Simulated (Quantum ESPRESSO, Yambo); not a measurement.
# Excitons of AgBr (Bromargyrite) on ever denser meshes, part 2 of 4

Aim: the absorption spectrum of AgBr (Bromargyrite) with electron-hole interaction, and what each part of the kernel does.

Quantum ESPRESSO 7.5 and Yambo 5.3.0; PBE and many-body steps on it, plane waves. Known limits of the many-body steps: not at the basis limit; d shell near the gap, gap tends to lie low; no spin-orbit coupling; coarse k mesh; bindings not settled in the k mesh.

So far. Step 4 (Screening and self-energy, 4×4×4 mesh, 127 bands …): The gap on the mesh goes from 0.68 eV to 2.04 eV, a correction of +1.36 eV. Step 5 (Empty states on the mesh, 4×4×4 mesh, 29 bands): On this mesh the gap is 0.676 eV.

## 7. Excitons

Light makes an electron and a hole together. The Bethe-Salpeter equation adds their screened attraction and their exchange, in a window of bands around the gap.

This step: Bethe-Salpeter equation on PBE with a scissors shift, plane waves, norm-conserving pseudopotentials.

File bse3.in:

```
optics
bss
bse
em1s
dipoles
rim_cut
RandQpts= 1000000
RandGvec= 1 RL
Chimod= "HARTREE"
BSKmod= "SEX"
BSEmod= "resonant"
BSSmod= "d"
BSENGexx= 20 Ry
BSENGBlk= 4 Ry
% BSEQptR
 1 | 1 |
%
% BSEBands
 16 | 19 |
%
% BEnRange
 0 | 7 | eV
%
% BDmRange
 0.1 | 0.1 | eV
%
BEnSteps= 141
% BLongDir
 1 | 0 | 0 |
%
% BndsRnXs
 10 | 29 |
%
NGsBlkXs= 4 Ry
% LongDrXs
 1 | 1 | 1 |
%
% KfnQP_E
 1.886 | 1.0 | 1.0 |
%
WRbsWF
FFTGvecs= 34 Ry
```

On the command line:

```bash
$ OMP_NUM_THREADS=1 mpirun -n 4 yambo -F bse3.in -J bse3 -C bse3 > bse3.log
```

Log:

```text
 Yambo, version 5.3.0

 [02] CORE Variables Setup
 =========================

  [... cell, symmetries and grids as in the set-up ...]

  [02.05] Energies & Occupations
  ==============================

  [X] === General ===
  [X] Electronic Temperature                        :  0.000000  0.000000 [eV K]
  [X] Bosonic    Temperature                        :  0.000000  0.000000 [eV K]
  [X] Finite Temperature mode                       : no
  [X] El. density                                   :  0.74786E+24 [cm-3]
  [X] Fermi Level                                   :  9.392991 [eV]

  [X] === Gaps and Widths ===
  [X] Conduction Band Min                           :  0.676463 [eV]
  [X] Valence Band Max                              :  0.000000 [eV]
  [X] Filled Bands                                  :  18
  [X] Empty Bands                                   :  19  29
  [X] Direct Gap                                    :  2.544364 [eV]
  [X] Direct Gap localized at k                     :  1
  [X] Indirect Gap                                  :  0.676463 [eV]
  [X] Indirect Gap between kpts                     :  3  1
  [X] Last valence band width                       :  2.238990 [eV]
  [X] 1st conduction band width                     :  4.251732 [eV]

 [03] Transferred momenta grid and indexing
 ==========================================

 [BZ sampling] Q-grid is User defined and/or read from the database

 IBZ Q-points                                      :   8
 BZ  Q-points                                      :   64

 K/Q-points units:
 rlu = crystal or reduced units; cc = cartesian coordinates; iku = interal k-units

 Q [1]          [rlu]:  0.000000  0.000000  0.000000
 Q [2]          [rlu]:  0.87369E-17  0.87369E-17  0.25000
 Q [3]          [rlu]: -0.17474E-16 -0.17474E-16 -0.50000
 Q [4]          [rlu]:  0.37208E-17  0.25000      0.25000
 Q [5]          [rlu]:  0.80005E-17  0.25000      0.50000
 Q [6]          [rlu]: -0.17474E-16  0.25000     -0.25000
 Q [7]          [rlu]: -0.74416E-17 -0.50000     -0.50000
 Q [8]          [rlu]:  0.250000 -0.500000 -0.250000

  [03.01] X + BSE indexes
  =======================

   [03.01.01] Sigma indexes
   ========================

 [04] Coloumb potential Random Integration (RIM)
 ===============================================

  [04.01] RIM initialization
  ==========================

  * Diagonal components only detected *

  8 x (sBL volume)        :  0.095449 [a.u.]
  sBZ random points       :  1000000
  Points outside the sBZ  :   7968281
  RL volume               :  0.763589 [a.u.]
  Integrated volume       :  0.766629 [a.u.]

  [04.02] RIM integrals
  =====================

  Gamma point sphere radius             :  0.082897 [a.u.]
  Points outside the sphere             :   800476
  [Int_sBZ(q=0) 1/q^2]*(Vol_sBZ)^(-1/3) =:  7.776341
                                 should be <:  7.795600

  Summary of Coulomb integrals for non-metallic bands |Q|[au] RIM/Bare

  Q [1] 0.100000E-4 0.997530 * Q [2] 0.249326 1.068862
  Q [4] 0.287897 1.068048 * Q [6] 0.407147 1.029920
  Q [5] 0.477423 1.023247 * Q [3] 0.498652 1.020326
  Q [7] 0.575793 1.016898 * Q [8] 0.643756 1.013869

 [05] External/Internal QP corrections
 =====================================

 [QP_apply] Action to be applied: USER defined scissor

  [05.01]  QP corrections report
  ==============================

  [K+QP] === General ===
  [K+QP] Electronic Temperature                     :  0.000000  0.000000 [eV K]
  [K+QP] Bosonic    Temperature                     :  0.000000  0.000000 [eV K]
  [K+QP] Finite Temperature mode                    : no
  [K+QP] El. density                                :  0.74786E+24 [cm-3]
  [K+QP] Fermi Level                                :  0.000000 [eV]

  [K+QP] === Gaps and Widths ===
  [K+QP] Conduction Band Min                        :  2.562463 [eV]
  [K+QP] Valence Band Max                           :  0.000000 [eV]
  [K+QP] Filled Bands                               :  18
[...]

 [11] Game Over & Game summary
```

Numbers from this step:

```yaml
transitions_in_the_window: 192
direct_gap_of_the_transition_levels: 4.430 eV
lowest_state: 4.060 eV
first_strong_exciton_over_a_fiftieth_of_the_strongest_listed: 4.060 eV
binding_of_the_lowest_state_below_the_direct_gap: 0.3709 eV
coulomb_term_of_one_mesh_cell: 0.4339 eV
```

The binding is 0.85 times the screened Coulomb term of one mesh cell (0.43 eV), so it is not shown settled.

The lowest state lies at 4.060 eV, 0.371 eV under the direct gap.

Lines within 3 meV are set at the lowest of them, and the highest group, which the list may cut short, is left out; lines within 3 meV are set at the lowest of them, and the highest group, which the list may cut short, is left out. Exciton lines, with heights relative to the strongest:

```tsv
position (eV)	lines merged	strength, relative
4.059	3	45
5.021	2	0.0
5.025	3	100
5.121	3	0.0
5.125	3	0.0
5.160	3	0.0
5.163	2	0.0
```

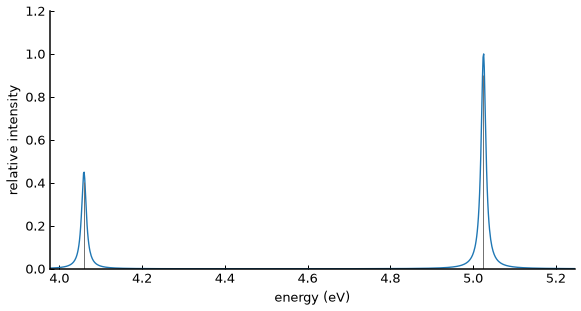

The exciton spectrum, broadened with Lorentzians of width 0.014 eV; bars mark the lines.

The ε₂ has structure finer than the step of the table below, so its rows give means over 0.5 eV, whole bins alone (the curve runs from 0 to 7 eV). Peaks (eV: height): BSE 4.05: 11.2, 5.05: 23.7, 5.95: 21.7; no electron-hole interaction 4.45: 7.42, 5.50: 18.5, 6.35: 21.5.

Field along x; broadening 0.1 eV; transition window only. Limits: finite bands, cutoff and mesh; d shell near the gap, gap tends to lie low; no spin-orbit coupling; coarse k mesh; exciton not shown settled in the k mesh. The ε₂ by photon energy; means over each step:

```tsv
photon energy (eV)	BSE	no electron-hole interaction
0.5	0.0309	0.0239
1.0	0.0393	0.0294
1.5	0.0520	0.0372
2.0	0.0725	0.0488
2.5	0.110	0.0677
3.0	0.198	0.103
3.5	0.577	0.188
4.0	5.47	0.699
4.5	2.00	3.77
5.0	12.3	1.49
5.5	3.84	11.1
6.0	11.7	4.66
6.5	2.56	12.9
```

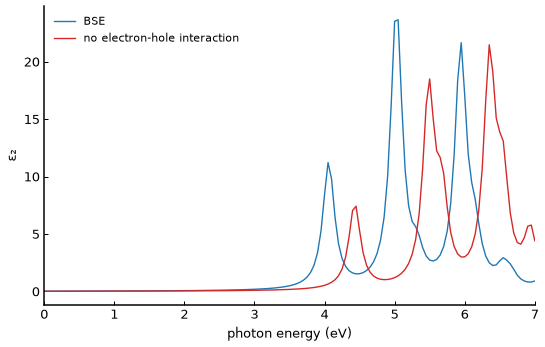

ε₂, plotted against photon energy.

## 8. Triplet (no exchange term)

bse4.in, as its differences from bse3.in of step 7:

```diff
@@ -12,3 +12,3 @@
 BSSmod= "d"
-BSENGexx= 20 Ry
+BSENGexx= 1 RL
 BSENGBlk= 4 Ry
```

On the command line:

```bash
$ OMP_NUM_THREADS=1 mpirun -n 4 yambo -F bse4.in -J bse4,bse3_W -C bse4 > bse4.log
```

Log:

```text
 Yambo, version 5.3.0

 [02] CORE Variables Setup
 =========================

  [... cell, symmetries and grids as in the set-up ...]

  [02.05] Energies & Occupations
  ==============================

  [X] === General ===
  [X] Electronic Temperature                        :  0.000000  0.000000 [eV K]
  [X] Bosonic    Temperature                        :  0.000000  0.000000 [eV K]
  [X] Finite Temperature mode                       : no
  [X] El. density                                   :  0.74786E+24 [cm-3]
  [X] Fermi Level                                   :  9.392991 [eV]

  [X] === Gaps and Widths ===
  [X] Conduction Band Min                           :  0.676463 [eV]
  [X] Valence Band Max                              :  0.000000 [eV]
  [X] Filled Bands                                  :  18
  [X] Empty Bands                                   :  19  29
  [X] Direct Gap                                    :  2.544364 [eV]
  [X] Direct Gap localized at k                     :  1
  [X] Indirect Gap                                  :  0.676463 [eV]
  [X] Indirect Gap between kpts                     :  3  1
  [X] Last valence band width                       :  2.238990 [eV]
  [X] 1st conduction band width                     :  4.251732 [eV]

 [03] Transferred momenta grid and indexing
 ==========================================

 IBZ Q-points                                      :   8
 BZ  Q-points                                      :   64

 K/Q-points units:
 rlu = crystal or reduced units; cc = cartesian coordinates; iku = interal k-units

 Q [1]          [rlu]:  0.000000  0.000000  0.000000
 Q [2]          [rlu]:  0.87369E-17  0.87369E-17  0.25000
 Q [3]          [rlu]: -0.17474E-16 -0.17474E-16 -0.50000
[...]

 [11] Game Over & Game summary
[key lines of the parts left out:]
```

The lowest triplet lies at 4.043 eV; without spin-orbit coupling triplets are dark, so no spectrum is read.

## 9. Empty states on the mesh, 6×6×6 mesh, 29 bands

This step: Quantum ESPRESSO 7.5; DFT, PBE, plane waves, norm-conserving pseudopotentials.

File pw.in:

```
&control
  calculation = 'nscf'
  prefix = 'x'
  outdir = 'o'
  pseudo_dir = 'pseudo'
/
&system
  ibrav = 0
  nat = 2
  ntyp = 2
  ecutwfc = 76.0
  nbnd = 29
  force_symmorphic = .true.
/
&electrons
  conv_thr = 1e-9
  electron_maxstep = 80
  diago_full_acc = .true.
  diago_thr_init = 5e-6
/
ATOMIC_SPECIES
  Ag 107.87 Ag.upf
  Br 79.904 Br.upf
CELL_PARAMETERS angstrom
  0.0000000000 2.8872500000 2.8872500000
  2.8872500000 0.0000000000 2.8872500000
  2.8872500000 2.8872500000 0.0000000000
ATOMIC_POSITIONS crystal
  Ag 0.0000000000 0.0000000000 0.0000000000
  Br 0.5000000000 0.5000000000 0.5000000000
K_POINTS automatic
  6 6 6 0 0 0
```

On the command line:

```bash
$ OMP_NUM_THREADS=1 mpirun -n 4 pw.x -nk 4 -in pw.in > pw.out
```

Log:

```text
[banner, memory and clock lines left out]
Program PWSCF v.7.5 starts

     Atomic positions and unit cell read from directory:
     o/x.save/

     Message from routine setup:
     using ibrav=0 with symmetry is DISCOURAGED, use correct ibrav instead

     G-vector sticks info

     bravais-lattice index     =            0
     lattice parameter (alat)  =       7.7161  a.u.
     unit-cell volume          =     324.8477 (a.u.)^3
     number of atoms/cell      =            2
     number of atomic types    =            2
     number of electrons       =        36.00
[...]
21.1269  21.1269  22.3738  22.3738  26.7093

          k = 0.1179 0.1179-0.1179 (  3632 PWs)   bands (ev):

[...]
20.6125  23.1784  24.9307  24.9307  28.2158

          k = 0.2357 0.2357-0.2357 (  3633 PWs)   bands (ev):

[...]
-44.2127  -5.2644   4.7818   5.5376   5.5376   6.8890   6.8890   7.2082
     9.0342   9.0342  12.8929  16.0160  16.8812  16.8812  20.7101  21.4448
    21.4448  26.2402  26.9552  27.8017  27.8017

          k =-0.3536-0.3536 0.3536 (  3648 PWs)   bands (ev):

     [... further k-points ...]

     highest occupied, lowest unoccupied level (ev):     9.3930   10.0695

     XML data file, pseudopotentials, collected wavefunctions
```

Elapsed: 2.4 s, on 4 MPI ranks; peak memory 0.23 GiB.

Numbers from this step:

```
gap                                                           : 0.6765 eV
k of the valence top                                          : 0, 0, -0.5
k of the conduction bottom                                    : 0, 0, 0
least direct gap                                              : 2.544 eV
k points computed                                             : 16
lowest point of the top converged band, above the valence top : 17.32 eV
```

On this mesh the gap is 0.676 eV.

## 10. Conversion and set-up

This step: Yambo 5.3.0; conversion and set-up on PBE, plane waves, norm-conserving pseudopotentials.

On the command line:

```bash
$ (cd o/x.save; p2y > p2y.log; mv SAVE ../..); yambo > setup.log
```

Log:

```text
 Yambo, version 5.3.0

 [02] CORE Variables Setup
 =========================

  [02.01] Unit cells
  ==================

  Cell kind             :  FCC
  Atoms in the cell     :  Ag  Br
  number of Ag atoms    :  1
  number of Br atoms    :  1

  List of atomic masses
  Mass of Ag    :  107.8700
  Mass of Br    :  79.90400

  List of atomic coordinates    : [cc]
  Ag1       :  0.000000  0.000000  0.000000  order 1
  Br1       :  5.456112  5.456112  5.456112  order 2

  Alat factors          :  5.456112  5.456112  5.456112 [a.u.]
  Direct lattice volume :  324.8477 [a.u.]
[...]
Q [ 1]         [rlu]:  0.000000  0.000000  0.000000
 Q [ 2]         [rlu]: -0.52541E-17 -0.52541E-17  0.16667
 Q [ 3]         [rlu]: -0.10508E-16 -0.10508E-16  0.33333
[...]
Q [ 8]         [rlu]: -0.17474E-16  0.16667     -0.33333
 Q [ 9]         [rlu]:  0.10508E-16  0.16667     -0.16667
 Q [10]         [rlu]: -0.19141E-16  0.33333      0.33333
     [... 4 further rows ...]
 Q [15]         [rlu]:  0.166667  0.333333 -0.333333
 Q [16]         [rlu]:  0.166667 -0.500000 -0.333333

  [03.01] X indexes
  =================

   [03.01.01] Sigma indexes
   ========================

 [06] Game Over & Game summary
```

(Part 2 of 4 ends here.)

[Paths, hosts, dates, memory and timing lines, banners, echoed tables and standing remarks are left out of the program output.]

[Logs are printed without paths, hosts, clocks, repeated set-up lines and the standing remarks that a program may print on its own settings, such as how far it seeks lower states.]

[Runs of the session that timed out or met a known fault of the program may be left out.]

[Hosts, paths, dates, database ids (printed as entryN), source tags and the programs' standing remarks are cut or masked in the printed files.]
